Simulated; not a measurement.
**C2H5AlO: molecular dynamics (part 1 of 2)**

System: C2H5AlO, SMILES [OH][Al]1[CH2][CH2]1.
Method: RKS revPBE-d4/def2-SVP.

The geometry comes from this level: PBE0-D4/def2-TZVP. Figures and captions count atoms from 1; the log counts them from 0 in places.

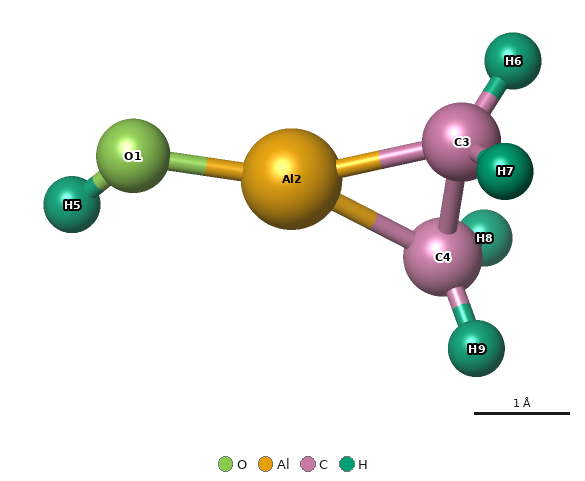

Fig. 1: The input geometry (ball-and-stick view, seen at a tilt; atoms are numbered from 1 in the order of the input). Sticks mark near contacts.

## Input file
```yaml
crystal:
  periodic: [false, false, false]
  atoms:
    - {symbol: O, position_ang: [-0.446362, 1.463254, -2.087370]}
    - {symbol: Al, position_ang: [-0.117510, 0.519615, -0.728164]}
    - {symbol: C, position_ang: [1.005663, -0.111495, 0.649505]}
    - {symbol: C, position_ang: [-0.491950, -0.726277, 0.645547]}
    - {symbol: H, position_ang: [-1.289957, 1.472104, -2.536696]}
    - {symbol: H, position_ang: [1.785500, -0.854083, 0.486949]}
    - {symbol: H, position_ang: [1.237699, 0.471672, 1.539505]}
    - {symbol: H, position_ang: [-0.523985, -1.802259, 0.479122]}
    - {symbol: H, position_ang: [-1.070598, -0.478730, 1.534501]}
basis:
  gaussian: {orbitals: def2-SVP}
hamiltonian: {xc: {name: revPBE}, dispersion: d4}
md: {timestep: 1 fs, n_steps: 30, ensemble: nve, temperature: 1000, initial_velocities: maxwell_boltzmann, seed: 397}
```

Machine: 2 threads of AMD EPYC, 15 GiB of memory available, shared host.

Launched with:
```bash
dft run in.yaml --threads 2 --pin off --events-out ev --progress --plain --max-ram 4352MiB
```

## The program's output
```
Functional definition: revPBE
  name "revPBE"
  cite "Zhang & Yang, Phys. Rev. Lett. 80, 890 (1998) doi:10.1103/PhysRevLett.80.890"
  cite "Perdew, Burke & Ernzerhof, Phys. Rev. Lett. 77, 3865 (1996) doi:10.1103/PhysRevLett.77.3865"
  parameter kappa = 1.245
  parameter beta = 0.06672455060314922
  exchange = pbe_x(kappa = kappa, mu = beta*pi^2/3)
  correlation = pbe_c(beta = beta)
942 factors; their error is unknown
mean field evaluation 1: about -10773.2720 eV, gradient 8.7e1 eV
mean field evaluation 2: about -10712.2310 eV, gradient 1.6e2 eV
mean field evaluation 4: about -10790.9235 eV, gradient 7.6e0 eV
mean field evaluation 8: about -10791.0591 eV, gradient 2.1e-1 eV
mean field evaluation 16: about -10791.0131 eV, gradient 1.8e-4 eV
mean field -10791.01306845 eV, -396.5624158540 hartree, gradient 3.3e-5 eV, S^2 0.000000; 0 other end points of the search recorded, 0 dependent functions left out
the calculation of the forces begins
reference -10791.01311500 eV, -396.5624175649 hartree; 19, 19 occupied and 66, 66 virtual orbitals, 942 factors
md step     0: t =     0.00 fs  T =  1000.0 K  F+E_penalty+E_count = -10791.44830920 eV  E_kin = 0.904820 eV  conserved = -10790.54348921 eV  (27 SCF iters)
these checks for a lower state are left out or cut short: starts, cluster_reference, orbital_swaps, neighbouring_geometries, increment
942 factors; their error is unknown
mean field -10790.91470911 eV, -396.5588012152 hartree, gradient 2.4e-5 eV, S^2 0.000000; 0 other end points of the search recorded, 0 dependent functions left out
the calculation of the forces begins
reference -10790.91475542 eV, -396.5588029171 hartree; 19, 19 occupied and 66, 66 virtual orbitals, 942 factors
md step     1: t =     1.00 fs  T =   900.8 K  F+E_penalty+E_count = -10791.35017245 eV  E_kin = 0.815047 eV  conserved = -10790.53512586 eV  (30 SCF iters, 5 dispersion substeps)
[... from here on the SCF iterations and repeated set-up lines of each step are left out, up to the last step ...]
md step     2: t =     2.00 fs  T =   773.1 K  F+E_penalty+E_count = -10791.23122290 eV  E_kin = 0.699551 eV  conserved = -10790.53167240 eV  (30 SCF iters, 5 dispersion substeps)
md step     3: t =     3.00 fs  T =   669.3 K  F+E_penalty+E_count = -10791.14269897 eV  E_kin = 0.605639 eV  conserved = -10790.53706020 eV  (30 SCF iters, 5 dispersion substeps)
md step     4: t =     4.00 fs  T =   533.6 K  F+E_penalty+E_count = -10791.01871623 eV  E_kin = 0.482837 eV  conserved = -10790.53587874 eV  (30 SCF iters, 5 dispersion substeps)
md step     5: t =     5.00 fs  T =   375.7 K  F+E_penalty+E_count = -10790.87032246 eV  E_kin = 0.339946 eV  conserved = -10790.53037626 eV  (30 SCF iters, 5 dispersion substeps)
md step     6: t =     6.00 fs  T =   273.0 K  F+E_penalty+E_count = -10790.77501655 eV  E_kin = 0.247028 eV  conserved = -10790.52798898 eV  (30 SCF iters, 5 dispersion substeps)
md step     7: t =     7.00 fs  T =   264.9 K  F+E_penalty+E_count = -10790.76985753 eV  E_kin = 0.239686 eV  conserved = -10790.53017182 eV  (31 SCF iters, 5 dispersion substeps)
md step     8: t =     8.00 fs  T =   321.1 K  F+E_penalty+E_count = -10790.82426022 eV  E_kin = 0.290515 eV  conserved = -10790.53374560 eV  (31 SCF iters, 5 dispersion substeps)
md step     9: t =     9.00 fs  T =   392.8 K  F+E_penalty+E_count = -10790.88918770 eV  E_kin = 0.355449 eV  conserved = -10790.53373879 eV  (30 SCF iters, 5 dispersion substeps)
md step    10: t =    10.00 fs  T =   482.1 K  F+E_penalty+E_count = -10790.96784205 eV  E_kin = 0.436196 eV  conserved = -10790.53164615 eV  (30 SCF iters, 5 dispersion substeps)
md step    11: t =    11.00 fs  T =   605.2 K  F+E_penalty+E_count = -10791.08375800 eV  E_kin = 0.547566 eV  conserved = -10790.53619213 eV  (30 SCF iters, 5 dispersion substeps)
md step    12: t =    12.00 fs  T =   703.2 K  F+E_penalty+E_count = -10791.17573036 eV  E_kin = 0.636297 eV  conserved = -10790.53943342 eV  (30 SCF iters, 5 dispersion substeps)
md step    13: t =    13.00 fs  T =   725.3 K  F+E_penalty+E_count = -10791.19327217 eV  E_kin = 0.656258 eV  conserved = -10790.53701403 eV  (30 SCF iters, 5 dispersion substeps)
md step    14: t =    14.00 fs  T =   696.5 K  F+E_penalty+E_count = -10791.16488387 eV  E_kin = 0.630197 eV  conserved = -10790.53468702 eV  (31 SCF iters, 5 dispersion substeps)
md step    15: t =    15.00 fs  T =   656.6 K  F+E_penalty+E_count = -10791.12770573 eV  E_kin = 0.594095 eV  conserved = -10790.53361048 eV  (31 SCF iters, 5 dispersion substeps)
md step    16: t =    16.00 fs  T =   622.5 K  F+E_penalty+E_count = -10791.09762538 eV  E_kin = 0.563221 eV  conserved = -10790.53440393 eV  (31 SCF iters, 5 dispersion substeps)
md step    17: t =    17.00 fs  T =   580.8 K  F+E_penalty+E_count = -10791.06152478 eV  E_kin = 0.525527 eV  conserved = -10790.53599741 eV  (30 SCF iters, 5 dispersion substeps)
md step    18: t =    18.00 fs  T =   519.2 K  F+E_penalty+E_count = -10791.00263324 eV  E_kin = 0.469752 eV  conserved = -10790.53288081 eV  (31 SCF iters, 5 dispersion substeps)
md step    19: t =    19.00 fs  T =   487.7 K  F+E_penalty+E_count = -10790.97011269 eV  E_kin = 0.441245 eV  conserved = -10790.52886814 eV  (31 SCF iters, 5 dispersion substeps)
md step    20: t =    20.00 fs  T =   528.2 K  F+E_penalty+E_count = -10791.01281039 eV  E_kin = 0.477969 eV  conserved = -10790.53484122 eV  (31 SCF iters, 5 dispersion substeps)
md step    21: t =    21.00 fs  T =   563.1 K  F+E_penalty+E_count = -10791.04937021 eV  E_kin = 0.509537 eV  conserved = -10790.53983288 eV  (31 SCF iters, 5 dispersion substeps)
md step    22: t =    22.00 fs  T =   523.3 K  F+E_penalty+E_count = -10791.00879615 eV  E_kin = 0.473485 eV  conserved = -10790.53531110 eV  (31 SCF iters, 5 dispersion substeps)
md step    23: t =    23.00 fs  T =   467.2 K  F+E_penalty+E_count = -10790.95262222 eV  E_kin = 0.422748 eV  conserved = -10790.52987421 eV  (31 SCF iters, 5 dispersion substeps)
md step    24: t =    24.00 fs  T =   470.0 K  F+E_penalty+E_count = -10790.95769811 eV  E_kin = 0.425230 eV  conserved = -10790.53246764 eV  (31 SCF iters, 5 dispersion substeps)
md step    25: t =    25.00 fs  T =   498.8 K  F+E_penalty+E_count = -10790.98966542 eV  E_kin = 0.451351 eV  conserved = -10790.53831472 eV  (31 SCF iters, 5 dispersion substeps)
md step    26: t =    26.00 fs  T =   468.8 K  F+E_penalty+E_count = -10790.96330503 eV  E_kin = 0.424195 eV  conserved = -10790.53910979 eV  (31 SCF iters, 5 dispersion substeps)
md step    27: t =    27.00 fs  T =   372.9 K  F+E_penalty+E_count = -10790.86942500 eV  E_kin = 0.337372 eV  conserved = -10790.53205273 eV  (31 SCF iters, 5 dispersion substeps)
md step    28: t =    28.00 fs  T =   311.1 K  F+E_penalty+E_count = -10790.80920323 eV  E_kin = 0.281481 eV  conserved = -10790.52772187 eV  (31 SCF iters, 5 dispersion substeps)
md step    29: t =    29.00 fs  T =   342.0 K  F+E_penalty+E_count = -10790.84232221 eV  E_kin = 0.309432 eV  conserved = -10790.53289039 eV  (31 SCF iters, 5 dispersion substeps)
these checks for a lower state are left out or cut short: starts, cluster_reference, orbital_swaps, neighbouring_geometries, increment
942 factors; their error is unknown
mean field -10790.48444954 eV, -396.5429894675 hartree, gradient 1.1e-5 eV, S^2 0.000000; 0 other end points of the search recorded, 0 dependent functions left out
the calculation of the forces begins
reference -10790.48449611 eV, -396.5429911789 hartree; 19, 19 occupied and 66, 66 virtual orbitals, 942 factors
942 factors; their error is unknown
mean field evaluation 256: about -10788.8958 eV, gradient 2.6e1 eV
mean field -10790.48444954 eV, -396.5429894675 hartree, gradient 1.9e-5 eV, S^2 0.000000; 1 other end points of the search recorded, 0 dependent functions left out
the calculation of the forces begins
reference -10790.48449611 eV, -396.5429911789 hartree; 19, 19 occupied and 66, 66 virtual orbitals, 942 factors
md step    30: t =    30.00 fs  T =   404.6 K  F+E_penalty+E_count = -10790.90149196 eV  E_kin = 0.366054 eV  conserved = -10790.53543815 eV  (29 SCF iters, 5 dispersion substeps)
```

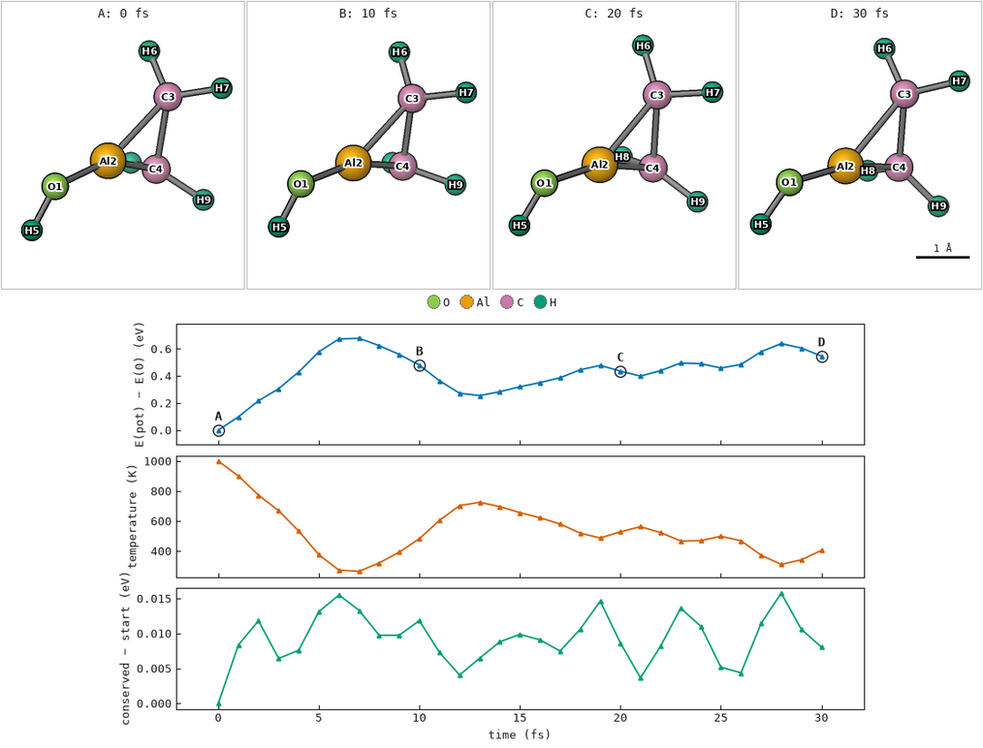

Fig. 2: Frames of the molecular dynamics (ball-and-stick, seen at a tilt) above the curves, on which the letters mark them. The trajectory kept here has 31 frames over 30 fs. The temperature starts at 1000 K, ranges from 265 to 1000 K and averages 489 K over the second half. The potential energy ends 0.547 eV above its first value. The conserved quantity stays within 0.016 eV. After an unweighted best fit of the last frame on the first, the root-mean-square displacement is 0.19 Å.

```
Total energy: -10790.90153853 eV, -396.5583172052 hartree
Atom 0 at    -0.356930     1.559752    -2.179727 Å, force    -0.077041    -1.113416     1.344386 eV/Å
Atom 1 at    -0.217841     0.485325    -0.710613 Å, force     0.062911     0.808738    -1.007995 eV/Å
Atom 2 at     1.071435    -0.087680     0.621033 Å, force    -1.365176     0.994676     1.223738 eV/Å
Atom 3 at    -0.457091    -0.796654     0.778005 Å, force    -0.783584    -0.891907    -1.380546 eV/Å
Atom 4 at    -1.151012     1.610550    -2.752433 Å, force     0.209851    -0.141165     0.372160 eV/Å
Atom 5 at     1.855251    -0.799275     0.421514 Å, force     0.702260    -0.836744    -0.152243 eV/Å
Atom 6 at     1.404803     0.581123     1.502680 Å, force    -0.582022    -0.803723    -0.872390 eV/Å
Atom 7 at    -0.682219    -1.902561     0.507982 Å, force     1.217246     1.053565    -0.124725 eV/Å
Atom 8 at    -1.221114    -0.740080     1.580658 Å, force     0.615554     0.929976     0.597617 eV/Å
Dipole moment:    -0.339344    -0.029202    -0.170107 e Å
```

## Trajectory as extended XYZ (Å, eV, eV/Å), 31 frames, from step=0 to step=30
```
9
Properties=species:S:1:pos:R:3:forces:R:3 step=0 time_fs=0.0 energy=-10791.44831 temperature=1000.0
O    -0.4464    1.4633   -2.0874    0.4894   0.4732  -0.3424
Al   -0.1175    0.5196   -0.7282    0.0229  -0.0405   0.0669
C     1.0057   -0.1115    0.6495   -0.1260   0.0253  -0.0993
C    -0.4919   -0.7263    0.6455    0.0591   0.0906  -0.0850
H    -1.2900    1.4721   -2.5367   -0.6779   0.0201  -0.3771
H     1.7855   -0.8541    0.4869    0.4755  -0.4165  -0.0920
H     1.2377    0.4717    1.5395    0.1611   0.3464   0.5116
H    -0.5240   -1.8023    0.4791   -0.0449  -0.6289  -0.0930
H    -1.0706   -0.4787    1.5345   -0.3593   0.1301   0.5104
9
Properties=species:S:1:pos:R:3:forces:R:3 step=1 time_fs=1.0 energy=-10791.35017 temperature=900.8
O    -0.4413    1.4639   -2.0861    1.7238   0.5340   0.2456
Al   -0.1220    0.5219   -0.7305    0.0841  -0.1697   0.1961
C     0.9953   -0.1102    0.6475    0.6545  -0.9952  -0.7797
C    -0.4809   -0.7277    0.6406   -0.6085   0.5049   0.8368
H    -1.2663    1.4592   -2.5179   -2.0078   0.0502  -1.1240
H     1.7914   -0.8779    0.5002   -0.0819   0.2310  -0.0327
H     1.2257    0.4693    1.5180    0.2852   0.7069   1.0861
H    -0.5456   -1.7979    0.5528    0.1190  -1.1728  -0.4170
H    -1.0347   -0.5144    1.5757   -0.1685   0.3107  -0.0111
9
Properties=species:S:1:pos:R:3:forces:R:3 step=2 time_fs=2.0 energy=-10791.23122 temperature=773.1
O    -0.4352    1.4649   -2.0847    1.7423   0.6418   0.1420
Al   -0.1265    0.5241   -0.7327    0.1265  -0.3066   0.3374
C     0.9855   -0.1096    0.6449    1.4017  -1.6046  -1.0023
C    -0.4704   -0.7288    0.6362   -1.2449   0.2798   1.6712
H    -1.2618    1.4468   -2.5099   -2.1080   0.0480  -1.1936
H     1.7965   -0.8996    0.5131   -0.4914   0.7429  -0.0103
H     1.2164    0.4737    1.5068    0.3140   0.8028   1.2501
H    -0.5661   -1.8048    0.6224    0.2762  -1.0996  -0.6458
H    -1.0005   -0.5472    1.6168   -0.0163   0.4956  -0.5488
9
Properties=species:S:1:pos:R:3:forces:R:3 step=3 time_fs=3.0 energy=-10791.14270 temperature=669.3
O    -0.4280    1.4663   -2.0832    0.4439   0.7342  -0.6723
Al   -0.1309    0.5262   -0.7349    0.1466  -0.4524   0.4931
C     0.9768   -0.1104    0.6414    2.0548  -1.6406  -0.6752
C    -0.4608   -0.7296    0.6333   -1.7967  -0.4664   2.3474
H    -1.2775    1.4349   -2.5133   -0.8715   0.0728  -0.5587
H     1.7969   -0.9141    0.5259   -0.6782   1.0313  -0.0272
H     1.2101    0.4858    1.5077    0.2186   0.5652   0.9110
H    -0.5839   -1.8222    0.6858    0.4470  -0.5165  -0.8633
H    -0.9663   -0.5752    1.6526    0.0353   0.6725  -0.9547
9
Properties=species:S:1:pos:R:3:forces:R:3 step=4 time_fs=4.0 energy=-10791.01872 temperature=533.6
O    -0.4206    1.4682   -2.0821   -1.0755   0.7817  -1.5829
Al   -0.1353    0.5282   -0.7368    0.1526  -0.5997   0.6559
C     0.9698   -0.1125    0.6374    2.5287  -1.2268  -0.0327
C    -0.4527   -0.7307    0.6322   -2.2145  -1.3048   2.8229
H    -1.3016    1.4236   -2.5220    0.6046   0.1350   0.1907
H     1.7907   -0.9187    0.5384   -0.6387   1.0827  -0.0737
H     1.2060    0.5033    1.5172    0.0523   0.1294   0.2829
H    -0.5974   -1.8446    0.7410    0.6073   0.1813  -1.0934
H    -0.9319   -0.5968    1.6793   -0.0168   0.8212  -1.1696
9
Properties=species:S:1:pos:R:3:forces:R:3 step=5 time_fs=5.0 energy=-10790.87032 temperature=375.7
O    -0.4138    1.4705   -2.0819   -2.0521   0.7926  -2.1658
Al   -0.1396    0.5299   -0.7385    0.1596  -0.7387   0.8163
C     0.9648   -0.1155    0.6334    2.7142  -0.5711   0.6031
C    -0.4464   -0.7330    0.6334   -2.4507  -1.9154   3.0376
H    -1.3198    1.4136   -2.5290    1.5493   0.2031   0.6564
H     1.7785   -0.9130    0.5502   -0.3797   0.8985  -0.1389
H     1.2023    0.5221    1.5295   -0.1051  -0.3029  -0.3337
H    -0.6052   -1.8652    0.7858    0.7201   0.7008  -1.2965
H    -0.8976   -0.6105    1.6948   -0.1556   0.9331  -1.1787
9
Properties=species:S:1:pos:R:3:forces:R:3 step=6 time_fs=6.0 energy=-10790.77502 temperature=273.0
O    -0.4082    1.4733   -2.0831   -2.3407   0.7770  -2.3314
Al   -0.1439    0.5313   -0.7400    0.1813  -0.8618   0.9644
C     0.9620   -0.1191    0.6299    2.5434   0.1857   1.0377
C    -0.4421   -0.7367    0.6370   -2.4783  -2.1981   2.9441
H    -1.3233    1.4056   -2.5296    1.8105   0.2523   0.7648
H     1.7627   -0.8987    0.5607    0.0876   0.4891  -0.2127
H     1.1976    0.5379    1.5385   -0.2067  -0.6065  -0.7591
H    -0.6060   -1.8791    0.8181    0.7670   0.9519  -1.4322
H    -0.8648   -0.6152    1.6990   -0.3640   1.0104  -0.9758
9
Properties=species:S:1:pos:R:3:forces:R:3 step=7 time_fs=7.0 energy=-10790.76986 temperature=264.9
O    -0.4041    1.4765   -2.0857   -1.9557   0.7491  -2.0879
Al   -0.1481    0.5325   -0.7410    0.2233  -0.9631   1.0886
C     0.9612   -0.1224    0.6272    2.0518   0.9325   1.2112
C    -0.4397   -0.7423    0.6430   -2.2944  -2.1626   2.5298
H    -1.3094    1.4000   -2.5229    1.3989   0.2634   0.5284
H     1.7476   -0.8797    0.5692    0.6966  -0.0783  -0.2836
H     1.1909    0.5480    1.5403   -0.2413  -0.7407  -0.9405
H    -0.5995   -1.8839    0.8367    0.7445   0.9408  -1.4786
H    -0.8355   -0.6103    1.6938   -0.6237   1.0587  -0.5673
9
Properties=species:S:1:pos:R:3:forces:R:3 step=8 time_fs=8.0 energy=-10790.82426 temperature=321.1
O    -0.4012    1.4802   -2.0895   -0.9006   0.7365  -1.4554
Al   -0.1522    0.5333   -0.7417    0.2797  -1.0394   1.1763
C     0.9621   -0.1251    0.6255    1.4319   1.4728   1.1213
C    -0.4392   -0.7496    0.6510   -1.9271  -1.8259   1.8504
H    -1.2821    1.3969   -2.5112    0.3197   0.2143  -0.0383
H     1.7393   -0.8615    0.5750    1.2549  -0.6146  -0.3377
H     1.1820    0.5509    1.5331   -0.2111  -0.6992  -0.8765
H    -0.5859   -1.8797    0.8412    0.6529   0.6792  -1.4224
H    -0.8121   -0.5953    1.6832   -0.9002   1.0764  -0.0176
```

Run time: the run behind this (9 atoms in its input) took 15 s of wall time on 2 threads of AMD EPYC 9R45. The machine was shared, and the program was a development build.
